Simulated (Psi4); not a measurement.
# CsBr (SMILES [Br][Cs]): a chain of runs

Wanted: a geometry optimisation (singlet CsBr, PBEh-3c/def2-mSVP), then a single-point energy (doublet CsBr+, UPBEh-3c/def2-mSVP), then a geometry optimisation (doublet CsBr+, UPBEh-3c/def2-mSVP), then the energy (singlet CsBr, PBEh-3c/def2-mSVP) of BrCs. 

The calculation is run with Psi4 1.11.

**What was measured.**

Huber and Herzberg, Constants of Diatomic Molecules quotes, for the gas: bond length 3.07225 Å.

The results are compared with them further down.

### 1 The molecule

The species is CsBr (2 atoms), meant as a singlet with charge 0. SMILES: `[Br][Cs]`. Geometry: the measured bond length. The run starts from this shape.

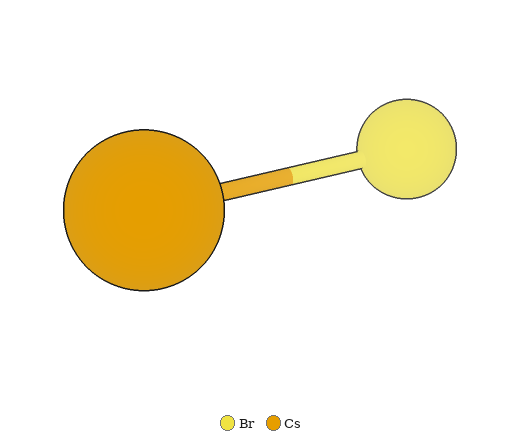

Viewed from a chosen angle; bromine yellow, caesium amber.

### 2 A geometry optimisation at PBEh-3c/def2-mSVP (density fitting, core potential) (run 1)

File input.inp:

```
memory 1600 MB

molecule geom {
  0 1
  Br     0.00000000     0.00000000     0.00000000
  Cs     0.00000000     0.00000000     5.80571298
  units bohr
}

set reference rks

optimize('pbeh-3c')
```

On the command line:

```console
$ psi4 -i input.inp -o input.out -n 1
```

input.out:

```text
[...]
    !!!  WARNING: ECP capability is in beta. Please check occupations closely.  !!!
[...]
  Running in c2v symmetry.
[...]
  Nuclear repulsion =   54.256901966242225
[...]
  Multiplicity = 1
[...]
  Nalpha       = 22
  Nbeta        = 22
[...]
    Number of basis functions: 56
[...]
   @DF-RKS iter   1: -2592.89901286135591   -1.78129e+00   4.17732e-02 DIIS/ADIIS
[...]
    !!!  WARNING: ECP capability is in beta. Please check occupations closely.  !!!
[...]
   @DF-RKS iter   6: -2593.26707034186484   -9.09495e-13   4.71640e-09 DIIS
[...]
  @DF-RKS Final Energy: -2593.26707034186484
   => Energetics <=
    Nuclear Repulsion Energy =             53.3761297506259567
    One-Electron Energy =               -3726.9743861504603046
    Two-Electron Energy =                1135.2614082318179953
    DFT Exchange-Correlation Energy =     -54.9300124631305025
    Empirical Dispersion Energy =          -0.0002097107174153
    VV10 Nonlocal Energy =                  0.0000000000000000
    Total Energy =                      -2593.2670703418643825
[...]
 Multipole Moments:
 ------------------------------------------------------------------------------------
     Multipole            Electronic (a.u.)      Nuclear  (a.u.)        Total (a.u.)
 ------------------------------------------------------------------------------------
 L = 1.  Multiply by 2.5417464519 to convert [e a0] to [Debye]
 Dipole X            :          0.0000000            0.0000000            0.0000000
 Dipole Y            :          0.0000000            0.0000000            0.0000000
 Dipole Z            :        114.1635496         -109.8100509            4.3534986
 Magnitude           :                                                    4.3534986
[...]
  -Total Gradient:
     Atom            X                  Y                   Z
    ------   -----------------  -----------------  -----------------
       1        0.000000000000     0.000000000000     0.000157243584
       2        0.000000000000    -0.000000000000     0.000187049019
[...]
    Final optimized geometry and variables:
    Molecular point group: c2v
    Full point group: C_inf_v
    Geometry (in Bohr), charge = 0, multiplicity = 1:
    BR           0.000000000000     0.000000000000    -3.702810927641
    CS           0.000000000000     0.000000000000     2.198703503467
    Psi4 run time: 0:00:06.44
[...]
```

Standard output:

```text
Optimizer: Optimization complete!
```

It took 7.5 s on 1 thread of Intel Xeon 6975P-C (Granite Rapids), shared host; peak memory 0.3 GiB.

Step by step:

| step | energy from the first frame kept (eV) | largest force (eV/Å) |
| --- | --- | --- |
| 0 | 0.0000 | 0.2629 |
| 1 | -0.0044 | 0.1155 |
| 2 | -0.0059 | 0.0183 |
| 3 | -0.0059 | 0.0096 |

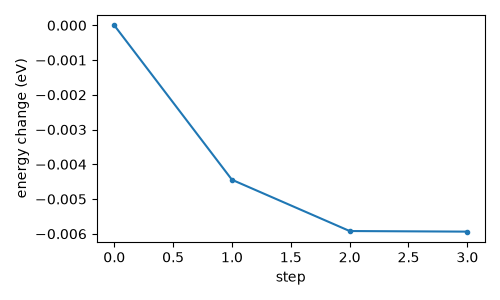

Energy along the run.

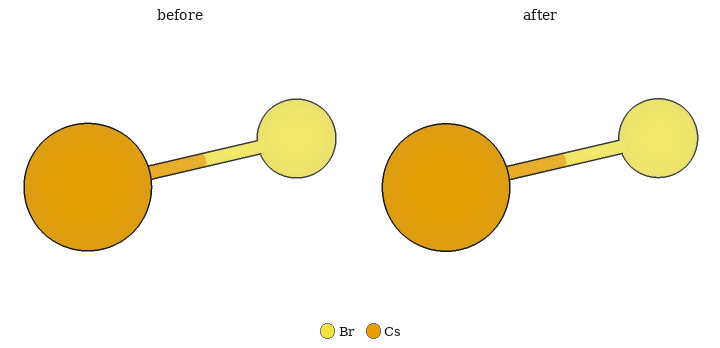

Before and after, at one scale.

After the run. Bond lengths: Br1–Cs2 3.123 Å.

### 3 The doublet cation: a single-point energy at UPBEh-3c/def2-mSVP (density fitting, core potential) (run 2)

File job.inp:

```
memory 1600 mb

molecule {
  1 2
  Br
  Cs 1 r2

  r2 = 3.122947
  units angstrom
}

set reference uks

e_tot, wfn = energy('pbeh-3c', return_wfn=True)
```

On the command line:

```console
$ psi4 job.inp job.out -n 1
```

job.out:

```text
[...]
    !!!  WARNING: ECP capability is in beta. Please check occupations closely.  !!!
[...]
  Running in c2v symmetry.
[...]
  Nuclear repulsion =   53.376128817123700
[...]
  Multiplicity = 2
[...]
  Nalpha       = 22
  Nbeta        = 21
[...]
    Number of basis functions: 56
[...]
   @DF-UKS iter   1: -2592.75920309865205   -1.65117e+00   3.73489e-02 ADIIS/DIIS
[...]
   @DF-UKS iter   7: -2592.96944019291504   -8.06267e-09   4.87690e-07 DIIS
[...]
   @S^2 Observed:                7.525370982E-01
[...]
    Orbital Energies [Eh]
    ---------------------
    Alpha Occupied:
       1A1  -484.738468     2A1   -63.398745     1B1   -57.106989
       3A1   -57.099416     1B2   -57.099328     4A1    -9.228564
       2B1    -7.010358     5A1    -6.987789     2B2    -6.987060
       6A1    -3.019821     3B1    -3.014581     1A2    -3.014020
       7A1    -2.997797     3B2    -2.997778     8A1    -1.320458
       9A1    -1.053319    10A1    -0.769844     4B1    -0.765840
       4B2    -0.764781     5B1    -0.594938    11A1    -0.543098
       5B2    -0.541842
    Alpha Virtual:
      12A1    -0.161836    13A1    -0.101784     6B1    -0.099317
[...]
  @DF-UKS Final Energy: -2592.96944019291504
   => Energetics <=
    Nuclear Repulsion Energy =             53.3761288171236998
    One-Electron Energy =               -3713.4850168278740057
    Two-Electron Energy =                1121.8946626655451837
    DFT Exchange-Correlation Energy =     -54.7550051369929633
    Empirical Dispersion Energy =          -0.0002097107166906
    VV10 Nonlocal Energy =                  0.0000000000000000
    Total Energy =                      -2592.9694401929150445
[...]
 Multipole Moments:
 ------------------------------------------------------------------------------------
     Multipole            Electronic (a.u.)      Nuclear  (a.u.)        Total (a.u.)
 ------------------------------------------------------------------------------------
 L = 1.  Multiply by 2.5417464519 to convert [e a0] to [Debye]
 Dipole X            :          0.0000000            0.0000000            0.0000000
 Dipole Y            :          0.0000000            0.0000000            0.0000000
 Dipole Z            :        111.4958548         -109.8100529            1.6858019
 Magnitude           :                                                    1.6858019
[...]
```

Run time: 3.6 s. Hardware: 1 thread of Intel Xeon 6975P-C (Granite Rapids), shared host; peak memory 0.27 GiB.

### 4 The doublet cation: a structure relaxation at UPBEh-3c/def2-mSVP (density fitting, core potential) (run 3)

File calc.in:

```
memory 1600 mb

molecule system {
  1 2
  Br
  Cs 1 3.122947
  symmetry c1
}

set globals {
  reference uks
}

energy_value = opt('pbeh-3c')
print_variables()
```

On the command line:

```console
$ psi4 calc.in calc.out -n 1
```

calc.out:

```text
[...]
  Running in c1 symmetry.
[...]
  Nuclear repulsion =   53.376128817123700
[...]
  Multiplicity = 2
[...]
  Nalpha       = 22
  Nbeta        = 21
[...]
    Number of basis functions: 56
[...]
   @DF-UKS iter   1: -2592.75920309394178   -1.65117e+00   2.15290e-02 DIIS/ADIIS
[...]
   @DF-UKS iter   4: -2592.98048050611169   -4.54747e-13   3.89001e-09 DIIS
[...]
   @S^2 Observed:                7.525468550E-01
[...]
  @DF-UKS Final Energy: -2592.98048050611169
   => Energetics <=
    Nuclear Repulsion Energy =             43.9612962621084336
    One-Electron Energy =               -3695.5758929804787840
    Two-Electron Energy =                1113.3739814869204565
    DFT Exchange-Correlation Energy =     -54.7396360725274107
    Empirical Dispersion Energy =          -0.0002292021344791
    VV10 Nonlocal Energy =                  0.0000000000000000
    Total Energy =                      -2592.9804805061116895
[...]
 Multipole Moments:
 ------------------------------------------------------------------------------------
     Multipole            Electronic (a.u.)      Nuclear  (a.u.)        Total (a.u.)
 ------------------------------------------------------------------------------------
 L = 1.  Multiply by 2.5417464519 to convert [e a0] to [Debye]
 Dipole X            :          0.0000000            0.0000000            0.0000000
 Dipole Y            :         -0.0000000            0.0000000           -0.0000000
 Dipole Z            :        135.5840025         -133.3271770            2.2568255
 Magnitude           :                                                    2.2568255
[...]
  -Total Gradient:
     Atom            X                  Y                   Z
    ------   -----------------  -----------------  -----------------
       1        0.000000000003    -0.000000000003     0.000162704025
       2       -0.000000000002     0.000000000002     0.000156172048
[...]
    Final optimized geometry and variables:
    Molecular point group: c1
    Full point group: C_inf_v
    Geometry (in Angstrom), charge = 1, multiplicity = 2:
    BR
    CS            1    3.791763
  Variable Map:
  ----------------------------------------------------------------------------
  "CURRENT ENERGY"                      =>   -2592.980480506112
  "CURRENT REFERENCE ENERGY"            =>   -2592.980480506112
  "DD SOLVATION ENERGY"                 =>       0.000000000000
  "DFT FUNCTIONAL TOTAL ENERGY"         =>   -2592.980251303977
  "DFT TOTAL ENERGY"                    =>   -2592.980480506112
  "DFT VV10 ENERGY"                     =>       0.000000000000
[...]
```

On the terminal:

```text
Optimizer: Optimization complete!
```

It took 17 s on 1 thread of Intel Xeon 6975P-C (Granite Rapids), shared host; peak memory 0.3 GiB.

Step by step:

| step | energy from the first frame kept (eV) | largest force (eV/Å) |
| --- | --- | --- |
| 0 | 0.0000 | 1.4138 |
| 1 | -0.2300 | 0.4845 |
| 2 | -0.2741 | 0.2613 |
| 3 | -0.2957 | 0.1006 |
| 4 | -0.2996 | 0.0496 |
| 5 | -0.3005 | 0.0259 |
| 6 | -0.3005 | 0.0165 |
| 7 | -0.3005 | 0.0121 |
| 8 | -0.3004 | 0.0093 |
| 9 | -0.3004 | 0.0084 |

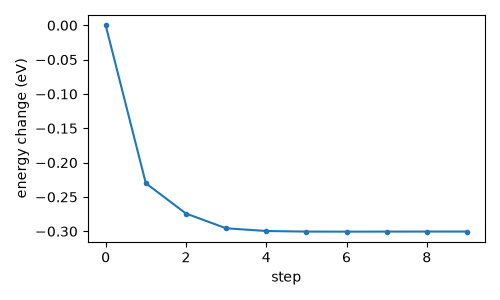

Energy along the run.

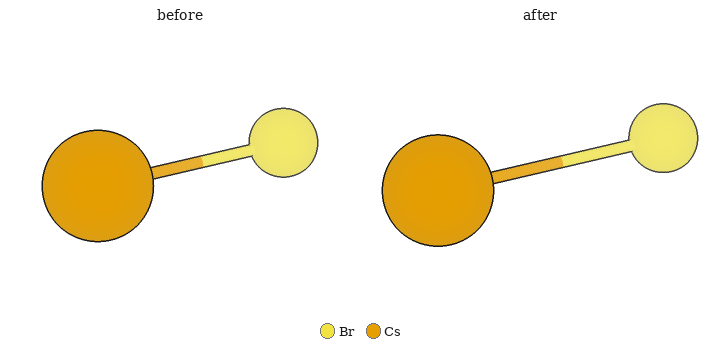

Before and after, at one scale.

After the run. Bond lengths: Br1–Cs2 3.792 Å.

### 5 The energy at PBEh-3c/def2-mSVP (density fitting, core potential) (run 4)

File brcs.xyz:

```xyz
2
BrCs
Br     0.000000     0.000000    -0.451446
Cs     0.000000     0.000000     3.340317
```

File brcs.py:

```python
import psi4

psi4.set_memory(1600000000)
psi4.set_num_threads(1)
psi4.set_output_file('run.log', False)

with open('brcs.xyz') as f:
    atoms = ''.join(f.readlines()[2:])
molecule = psi4.geometry('0 1\n' + atoms + 'symmetry c1')

psi4.set_options({
    'reference': 'rks',
})

energy_value, wavefunction = psi4.energy('pbeh-3c', return_wfn=True)
print('E =', round(energy_value, 9))
```

On the command line:

```console
$ python brcs.py
```

run.log:

```text
[...]
    !!!  WARNING: ECP capability is in beta. Please check occupations closely.  !!!
[...]
  Running in c1 symmetry.
[...]
  Nuclear repulsion =   43.961297518080642
[...]
  Multiplicity = 1
[...]
  Nalpha       = 22
  Nbeta        = 22
[...]
    Number of basis functions: 56
[...]
   @DF-RKS iter   1: -2592.87288230705008   -1.84820e+00   2.41188e-02 DIIS/ADIIS
[...]
   @DF-RKS iter   8: -2593.24806412631915   -1.41300e-07   7.12870e-07 DIIS
[...]
    Orbital Energies [Eh]
    ---------------------
    Doubly Occupied:
       1A   -484.365349     2A    -63.025629     3A    -56.728558
       4A    -56.728166     5A    -56.728165     6A     -8.852549
       7A     -6.619735     8A     -6.618280     9A     -6.618279
      10A     -2.634155    11A     -2.633733    12A     -2.633732
      13A     -2.632503    14A     -2.632479    15A     -1.178610
      16A     -0.671238    17A     -0.625597    18A     -0.625597
      19A     -0.616620    20A     -0.211719    21A     -0.202963
      22A     -0.202961
[...]
  @DF-RKS Final Energy: -2593.24806412631915
   => Energetics <=
    Nuclear Repulsion Energy =             43.9612975180806416
    One-Electron Energy =               -3708.8857297639306125
    Two-Electron Energy =                1126.5895103443283460
    DFT Exchange-Correlation Energy =     -54.9129130226636377
    Empirical Dispersion Energy =          -0.0002292021334139
    VV10 Nonlocal Energy =                  0.0000000000000000
    Total Energy =                      -2593.2480641263191501
[...]
 Multipole Moments:
 ------------------------------------------------------------------------------------
     Multipole            Electronic (a.u.)      Nuclear  (a.u.)        Total (a.u.)
 ------------------------------------------------------------------------------------
 L = 1.  Multiply by 2.5417464519 to convert [e a0] to [Debye]
 Dipole X            :          0.0000000            0.0000000            0.0000000
 Dipole Y            :          0.0000000            0.0000000            0.0000000
 Dipole Z            :        139.0489384         -133.3271732            5.7217652
 Magnitude           :                                                    5.7217652
[...]
```

The script printed:

```text
E = -2593.248064126
```

Wall time 3.3 s (1 thread of Intel Xeon 6975P-C (Granite Rapids), shared host); peak memory 0.27 GiB.

### 6 Outcome

| quantity | value |
| --- | --- |
| run 1, PBEh-3c/def2-mSVP: total energy at the end | -2593.26707 Eh |
| run 1, PBEh-3c/def2-mSVP: dipole moment | 11.07 D |
| run 1, PBEh-3c/def2-mSVP: HOMO energy | -6.34 eV |
| run 1, PBEh-3c/def2-mSVP: LUMO energy | -1.01 eV |
| run 1, PBEh-3c/def2-mSVP: HOMO–LUMO gap | 5.34 eV |
| run 1, PBEh-3c/def2-mSVP: bond length | 3.123 Å |
| doublet cation, run 2: total energy | -2592.96944 Eh |
| doublet cation, run 2: HOMO energy (highest over α and β) | -14.29 eV |
| doublet cation, run 2: LUMO energy (lowest over α and β) | -9.92 eV |
| doublet cation, run 2: ⟨S²⟩ | 0.753 |
| doublet cation, run 3: total energy at the end | -2592.98048 Eh |
| doublet cation, run 3: HOMO energy (highest over α and β) | -13.54 eV |
| doublet cation, run 3: LUMO energy (lowest over α and β) | -9.15 eV |
| doublet cation, run 3: bond length | 3.792 Å |
| doublet cation, run 3: ⟨S²⟩ | 0.753 |
| run 4, PBEh-3c/def2-mSVP: total energy | -2593.24806 Eh |
| run 4, PBEh-3c/def2-mSVP: dipole moment | 14.54 D |
| run 4, PBEh-3c/def2-mSVP: HOMO energy | -5.52 eV |
| run 4, PBEh-3c/def2-mSVP: LUMO energy | -1.38 eV |
| run 4, PBEh-3c/def2-mSVP: HOMO–LUMO gap | 4.14 eV |
| adiabatic ionisation energy (to the doublet cation, no zero-point term) | 7.799 eV |

**Reading.** The adiabatic ionisation energy (to the doublet cation, no zero-point term) is 7.80 eV (752 kJ/mol). The optimisation (run 1, PBEh-3c/def2-mSVP) took 4 steps and changed the energy by -0.006 eV. At PBEh-3c/def2-mSVP: The measured bond length is 3.072 Å (Huber and Herzberg, Constants of Diatomic Molecules); the computed value is 0.051 Å (1.7 %) too high. The optimisation (doublet cation, run 3) took 10 steps and changed the energy by -0.300 eV.
